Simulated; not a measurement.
# SiC (P6_3mc): zone-centre modes under pressure, part 2 of 3

Wanted: Grüneisen parameters and pressure coefficients of the modes of SiC (P6_3mc).

DFT LDA, scalar-relativistic, plane waves, PAW; PAW set soft_1.

So far. Step 3 (Tight relaxation): The largest force component left is 0.18 meV/Å and the pressure is 0.000 GPa, within the tolerances set. The cell now holds 10.14 Å³/atom.

## (4) Zone-centre response at rest

The modes at rest are the reference of the series, and the response to a field gives the dielectric tensor and the Born charges.

File input.yaml:

```yaml
crystal:
  lattice:
    - [3.0585027887, 0.0, 0.0]
    - [-1.5292513943, 2.6487411126, 0.0]
    - [0.0, 0.0, 10.0121891236]
  atoms:
    - { symbol: C, position: [0.6666666667, 0.3333333333, 0.7498074219] }
    - { symbol: C, position: [0.3333333333, 0.6666666667, 0.2498074219] }
    - { symbol: C, position: [0.0, 0.0, 0.5004480132] }
    - { symbol: C, position: [0.0, 0.0, 0.0004480132] }
    - { symbol: Si, position: [0.6666666667, 0.3333333333, 0.9378423052] }
    - { symbol: Si, position: [0.3333333333, 0.6666666667, 0.4378423052] }
    - { symbol: Si, position: [0.0, 0.0, 0.6879012596] }
    - { symbol: Si, position: [0.0, 0.0, 0.1879012596] }
kpoints:
  mp_grid: { grid: [9, 9, 4] }
hamiltonian:
  xc: lda
  pseudopotentials: { kind: paw, paw: { folder: soft_1 }, xc_functional: pbe }
scf:
  occupations: { method: fixed }
output:
  eigenvalues: true
phonons:
  method: dfpt
  dielectric: true
  rigid_motions: translations
```

Started as:

```sh
> dft run input.yaml --threads 8 --pin off --max-ram 16384MiB --backend cpu --events-out ev --progress --plain --runs-dir out
```

Numbers of over 12 decimals in the logs are rounded to 6 here.

The program printed:

```text
[...]
Crystal: 8 atoms, lattice volume = 81.111 Å³
Basis set: ecut = 420 eV, 1569 PW (Γ), exchange–correlation on 48×48×144 points (8 copies of the dense FFT grid, shifted against one another)
Bands: 24, of which v1, the nominal top of the filled ones, is band 16 counted from 1 (15 counted from 0)
Symmetry: 12 space group operations
k-points: 95 of 324 (irreducible under 2 space group operations, time reversal used)
[...]
SCF iter   1: F=—  HF=-3415.217628 eV  |F-HF|=—  |Δ(HF+E_count)|=         —  Δρ=1.42e-1  dr2=1.96e1  ethr=3.10e-3  ⟨swp⟩=5.0  Hψ=10623  notcnv=0  defer=503
[...]
SCF iter  10: F=-3408.830110 eV  HF=-3408.830110 eV  |F-HF|=1.14e-11  |Δ(HF+E_count)|=  2.58e-10  Δρ=3.76e-7  dr2=4.72e-11  ethr=1.00e-12  ⟨swp⟩=16.9  Hψ=18754  notcnv=0
SCF 1 converged in 10 iterations: F = -3408.830110 eV  dr2 = 4.72e-11
[...]
NSCF: frozen V_eff on 4 k-points
DFPT response loops at Γ: preconditioner auto → Resta (q_TF=auto, 2.337 Å⁻¹)  ε∞=5.1 (no band partly filled); β = 1.00, the filter's whole step (`scf.mixing.beta` (0.50) is not read by the response loops at its default; to damp them type it under 1.00, their step now; it binds the ground state too); Broyden in place of MSR1
── the response to a field inside a basis, on 10×10×4 k-points: an SCF that follows is theirs, and a resumed run solves both again ──
Bands: 17, of which v1, the nominal top of the filled ones, is band 16 counted from 1 (15 counted from 0)
k-points: 60 of 400 (irreducible under 4 space group operations, time reversal used)
[...]
Eigensolver: Dense (60 Hₖ)
SCF iter   1: F=—  HF=-3408.820092 eV  |F-HF|=—  |Δ(HF+E_count)|=         —  Δρ=1.35e-4  dr2=3.55e-6  ethr=1.00e-1
[...]
SCF iter   3: F=-3408.820093 eV  HF=-3408.820093 eV  |F-HF|=5.78e-8  |Δ(HF+E_count)|=   2.67e-7  Δρ=6.95e-6  dr2=6.64e-8  ethr=2.44e-9
SCF 1 converged in 3 iterations: F = -3408.820093 eV  dr2 = 6.64e-8
[...]
SCF converged after 10 iterations
Free energy (F): -3408.830110 eV
[...]
Internal energy: -3408.830110 eV  (E = F + TS)
E sigma→0 (E₀):  -3408.830110 eV
Fermi energy:    9.568696 eV
[...]
--- Band table (eV; the first three rows and the last of 95) ---
  k-point 0: bands = [... 12 lower, 8.9799, 9.5162, 9.5687, 9.5687, 14.7797, 15.3497, 15.9893, 16.0986, ... 4 higher]
  k-point 1: bands = [... 12 lower, 9.1517, 9.1517, 9.5127, 9.5127, 14.8327, 15.2031, 16.1759, 16.3544, ... 4 higher]
  k-point 2: bands = [... 12 lower, 9.3605, 9.3605, 9.3605, 9.3605, 14.9843, 14.9843, 16.4673, 16.4673, ... 4 higher]
  k-point 94: bands = [... 12 lower, 6.3084, 6.3084, 8.1604, 8.1604, 13.8205, 13.8205, 15.0823, 15.0823, ... 4 higher]
--- Phonons (Γ-DFPT): 8 representative perturbations + reference, on 95 of 324 k-points (Σ response iterations 25) ---
  k mesh reduced under 2 symmetry operations, with k and −k counted as one. Each operation leaves every solved perturbation unchanged. A smaller set is not considered because the run solves the response to a homogeneous field
  ASR residual: 1.446e-4 → 0.000e0 eV/Å²; symmetrization residual: 2.606e-6 eV/Å²
  ASR residual per site (eV/Å²): 1.45e-4 1.45e-4 5.23e-5 5.23e-5 2.51e-5 2.51e-5 1.33e-4 1.33e-4
  Γ frequencies (cm⁻¹): 0.00 0.00 0.00 191.54 191.54 199.45 199.45 258.56 258.56 400.09 408.19 607.61 772.76 772.76 780.86 780.86 784.35 788.84 788.84 799.89 799.89 840.24 914.40 923.54
  ε∞ (high-frequency dielectric tensor):
        6.954941    -0.000000    -0.000000
       -0.000000     6.954941    -0.000000
       -0.000000    -0.000000     7.255603
  ε⁰ (static dielectric tensor: ions relaxed, cell fixed):
       10.267621     0.000000     0.000000
       -0.000000    10.267621    -0.000000
        0.000000    -0.000000    10.953328
  ε⁰ − ε∞ (ionic part):
        3.312681     0.000000     0.000000
        0.000000     3.312681    -0.000000
        0.000000    -0.000000     3.697725
  softest optical mode at Γ: 191.54 cm⁻¹; the repairs (sum rule, projections) moved no ω² at Γ by more than (2.17 cm⁻¹)²
  Born effective charges Z* (e; rows j = field, columns β = displacement):
    site 0:
        -2.73166    0.00000    0.00000
         0.00000   -2.73166    0.00000
         0.00000   -0.00000   -2.77077
    site 1:
        -2.73166    0.00000   -0.00000
         0.00000   -2.73166   -0.00000
        -0.00000    0.00000   -2.77077
    site 2:
        -2.68921    0.00000    0.00000
         0.00000   -2.68921   -0.00000
        -0.00000    0.00000   -2.84147
    site 3:
        -2.68921   -0.00000   -0.00000
         0.00000   -2.68921    0.00000
         0.00000    0.00000   -2.84147
    site 4:
         2.70585   -0.00000    0.00000
        -0.00000    2.70585   -0.00000
         0.00000    0.00000    2.66556
    site 5:
         2.70585   -0.00000   -0.00000
        -0.00000    2.70585   -0.00000
         0.00000   -0.00000    2.66556
    site 6:
         2.71502   -0.00000    0.00000
        -0.00000    2.71502   -0.00000
         0.00000   -0.00000    2.94669
    site 7:
         2.71502   -0.00000   -0.00000
        -0.00000    2.71502    0.00000
        -0.00000   -0.00000    2.94669
  Z* charge neutrality: 9.823e-3 e pre-enforcement
  solved inside a basis spanned on kpoints, on 10×10×4 k-points, its susceptibility summed on 14×14×4: ε∞ is read to err by 2.6e-2, Z* by 1.6e-2 e (field_mesh: kpoints solves on kpoints); Z* is corrected for what the basis lacks
  optical modes at Γ without the LO–TO term, one row a degenerate level:
      ω (cm⁻¹)  modes    IR ((D/Å)²/amu)
        191.54      2             0.0000
        199.45      2             0.0000
        258.56      2             0.0033
        400.09      1             0.0000
        408.19      1             0.0000
        607.61      1             0.1631
        772.76      2             0.0813
[...]
optical modes at Γ + LO–TO along q̂ = [1.0000, 0.0000, 0.0000]:
      ω (cm⁻¹)  modes    IR ((D/Å)²/amu)
[...]
optical modes at Γ + LO–TO along q̂ = [0.0000, 1.0000, 0.0000]:
      ω (cm⁻¹)  modes    IR ((D/Å)²/amu)
[...]
optical modes at Γ + LO–TO along q̂ = [0.0000, 0.0000, 1.0000]:
      ω (cm⁻¹)  modes    IR ((D/Å)²/amu)
[...]
258.56      2             0.0033
        400.09      1             0.0000
        408.19      1             0.0000
        607.82      1             0.0316
        772.76      2             0.0813
        780.86      2             0.0000
        788.84      2             0.0000
        799.89      2           161.0902
        839.93      1             0.0576
        914.40      1             0.0000
        923.54      1             0.0000
        963.73      1            86.3592
```

Elapsed: 47 s, on 8 threads of Arm Neoverse V1, shared host; peak memory 1 GiB.

This step gave:

```yaml
sum_rule_residual_before_enforcement: 1.45e-4 eV/Å²
miss_of_the_charge_sum_rule: 0.009823 e
estimated_error_of_the_dielectric_tensor: 0.02629
estimated_error_of_the_born_charges: 0.01634 e
point_group: 6mm
highest_optical_mode_at_the_zone_centre_no_lo_to_term: 923.5 cm⁻¹
lowest_optical_zone_centre_mode: 191.5 cm⁻¹
mean_high_frequency_dielectric_constant: 7.055
largest_born_charge_third_of_the_trace: 2.792 e
mean_static_dielectric_constant: 10.50
top_of_the_zone_centre_spectrum_with_the_field: 971.9 cm⁻¹
```

Without the LO-TO term. Patterns of degenerate modes are one choice out of their space. The modes at Γ (shares of kinetic energy by element, %):

```tsv
mode	frequency (cm⁻¹)	symmetry	C %	Si %
1	0.0	acoustic	30	70
2	0.0	acoustic	30	70
3	0.0	acoustic	30	70
4	191.5	E2	28	72
5	191.5	E2	28	72
6	199.4	E2	27	73
7	199.4	E2	27	73
8	258.6	E1	26	74
9	258.6	E1	26	74
10	400.1	B1	24	76
11	408.2	B1	24	76
12	607.6	A1	0	100
13	772.8	E1	74	26
14	772.8	E1	74	26
15	780.9	E2	72	28
16	780.9	E2	72	28
17	784.4	A1	70	30
18	788.8	E2	73	27
19	788.8	E2	73	27
20	799.9	E1	70	30
21	799.9	E1	70	30
22	840.2	A1	100	0
23	914.4	B1	76	24
24	923.5	B1	76	24
```

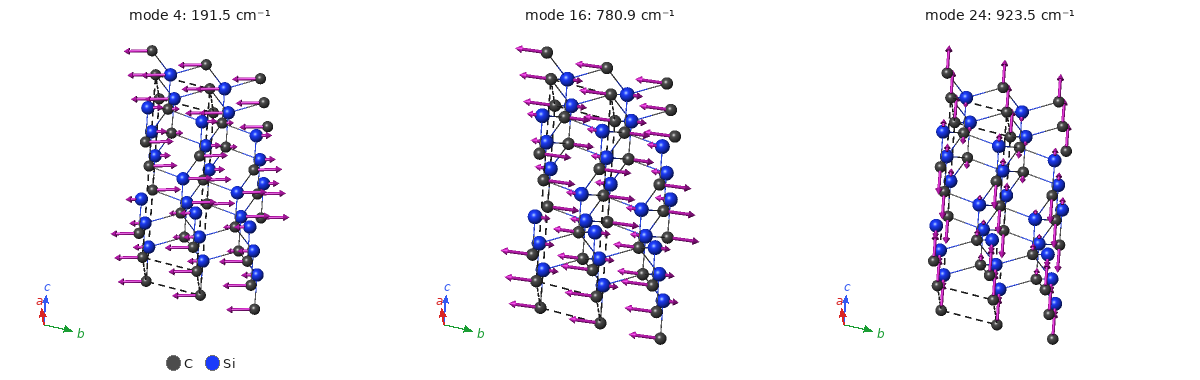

Displacement patterns of modes 4, 16 and 24 at Γ; arrows are exaggerated. Bonds to atoms that aren't drawn are left out. 2×2×1 cells are drawn. Some periodic images of atoms are drawn too.

Optical modes at the zone centre, without and with the macroscopic field of the longitudinal modes; each column is sorted by frequency, so a row need not hold one and the same mode. Modes with and without the field, by row:

```tsv
rank among optical modes	no field (cm⁻¹)	q along (1, 0, 0) (cm⁻¹)	q along (0, 0, 1) (cm⁻¹)
1	191.5	191.5	191.5
2	191.5	191.5	191.5
3	199.4	199.4	199.4
4	199.4	199.4	199.4
5	258.6	258.6	258.6
6	258.6	258.6	258.6
7	400.1	400.1	400.1
8	408.2	408.2	408.2
9	607.6	607.6	607.8
10	772.8	772.8	772.8
11	772.8	772.8	772.8
12	780.9	780.9	780.9
13	780.9	780.9	780.9
14	784.4	784.4	788.8
15	788.8	788.8	788.8
16	788.8	788.8	799.9
17	799.9	799.9	799.9
18	799.9	840.2	839.9
19	840.2	914.4	914.4
20	914.4	923.5	923.5
21	923.5	971.9	963.7
```

Born charge (rows field, columns displacement) (e), principal values of the symmetric part by kind of site:

```tsv
atom	atoms with these values	low	middle	high	mean
C1	2	-2.77	-2.73	-2.73	-2.74
C3	2	-2.84	-2.69	-2.69	-2.74
Si5	2	2.67	2.71	2.71	2.69
Si7	2	2.71	2.71	2.95	2.79
```

In full for Si7:

```
2.71 0.00 0.00
0.00 2.71 0.00
0.00 0.00 2.95
```

High-frequency dielectric tensor:

```
6.95 0.00 0.00
0.00 6.95 0.00
0.00 0.00 7.26
```

Static dielectric tensor (ions relaxed, fixed cell):

```
10.27  0.00  0.00
 0.00 10.27  0.00
 0.00  0.00 10.95
```

Transverse modes. Infrared lines, with heights relative to the strongest:

```tsv
position (cm⁻¹)	label	relative intensity
192	E2	0.0
199	E2	0.0
259	E1	0.0
400	B1	0.0
408	B1	0.0
608	A1	0.1
773	E1	0.1
781	E2	0.0
784	A1	53
789	E2	0.0
800	E1	100
840	A1	0.2
914	B1	0.0
924	B1	0.0
```

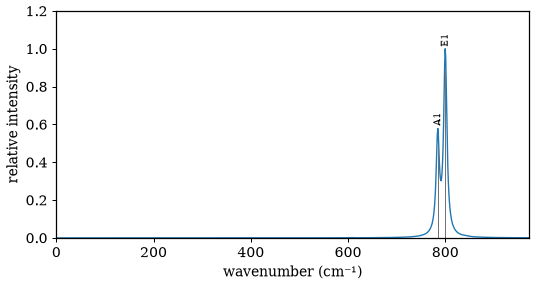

The infrared spectrum, broadened with Lorentzians of width 8 cm⁻¹; bars mark the lines.

Before it was imposed, the acoustic sum rule was missed by 1.4e-4 eV/Å² and the charge sum rule by 0.0098 e. Small misses are needed for a sound result but don't prove that mesh and cutoff are converged. The lowest optical mode is real, 192 cm⁻¹.

## (5) A member of the series: 1.06 times the volume at rest

The cell is set to 1.06 times the volume at rest, and shape and atoms relax at that volume.

File input.yaml:

```yaml
crystal:
  lattice:
    - [3.1182756088, 0.0, 0.0]
    - [-1.5591378044, 2.7005058932, 0.0]
    - [0.0, 0.0, 10.2099514304]
  atoms:
    - { symbol: C, position: [0.6666666667, 0.3333333333, 0.7497915543] }
    - { symbol: C, position: [0.3333333333, 0.6666666667, 0.2497915543] }
    - { symbol: C, position: [0.0, 0.0, 0.5004541876] }
    - { symbol: C, position: [0.0, 0.0, 0.0004541876] }
    - { symbol: Si, position: [0.6666666667, 0.3333333333, 0.9378723928] }
    - { symbol: Si, position: [0.3333333333, 0.6666666667, 0.4378723928] }
    - { symbol: Si, position: [0.0, 0.0, 0.6878808652] }
    - { symbol: Si, position: [0.0, 0.0, 0.1878808652] }
kpoints:
  mp_grid: { grid: [9, 9, 4] }
hamiltonian:
  xc: lda
  pseudopotentials: { kind: paw, paw: { folder: soft_1 }, xc_functional: pbe }
scf:
  occupations: { method: fixed }
output:
  forces: true
  stress: true
  eigenvalues: true
relax:
  adjacent_minimum: "off"
  f_tol: 0.001
  max_steps: 60
  cell: { stress_tol: 0.01, fix: [volume] }
```

The program printed:

```text
[...]
Crystal: 8 atoms, lattice volume = 85.977 Å³
Basis set: ecut = 420 eV, 1655 PW (Γ)
Bands: 24, of which v1, the nominal top of the filled ones, is band 16 counted from 1 (15 counted from 0)
Symmetry: 12 space group operations
[...]
k-points: 36 of 324 (time reversal used)
[...]
- [-1.559089, 2.700421, 0]
    - [0, 0, 10.210596]
  atoms:
    - { symbol: C, position: [0.666667, 0.333333, 0.749782] }
    - { symbol: C, position: [0.333333, 0.666667, 0.249782] }
    - { symbol: C, position: [0, 0, 0.500457] }
    - { symbol: C, position: [0, 0, 0.00045687] }
    - { symbol: Si, position: [0.666667, 0.333333, 0.937888] }
    - { symbol: Si, position: [0.333333, 0.666667, 0.437888] }
    - { symbol: Si, position: [0, 0, 0.687872] }
    - { symbol: Si, position: [0, 0, 0.187872] }
[key lines of the parts left out:]
SCF converged after 5 iterations
Free energy (F): -3408.639176 eV
Fermi energy:    8.837931 eV
P = ⅓ Tr σ = -11.9878 GPa (-119.878 kbar)
```

It took 7 s on 8 threads; peak memory 0.42 GiB.

Little changed from the start: no atom moved by 0.005 Å and no cell edge by 0.1 %.

This step gave:

* pressure: -11.99 GPa
* gap on the k-mesh: 2.263 eV
* volume per atom: 10.75 Å³

The largest force component left is 0.35 meV/Å, at a pressure of -11.99 GPa.

[end of part 2 of 3]

[Logs are printed without paths, hosts, clocks, repeated set-up lines and the standing remarks that a program may print on its own settings, such as how far it seeks lower states.]

[Hosts, paths, dates, database ids (printed as entryN), source tags and the programs' standing remarks are cut or masked in the printed files.]
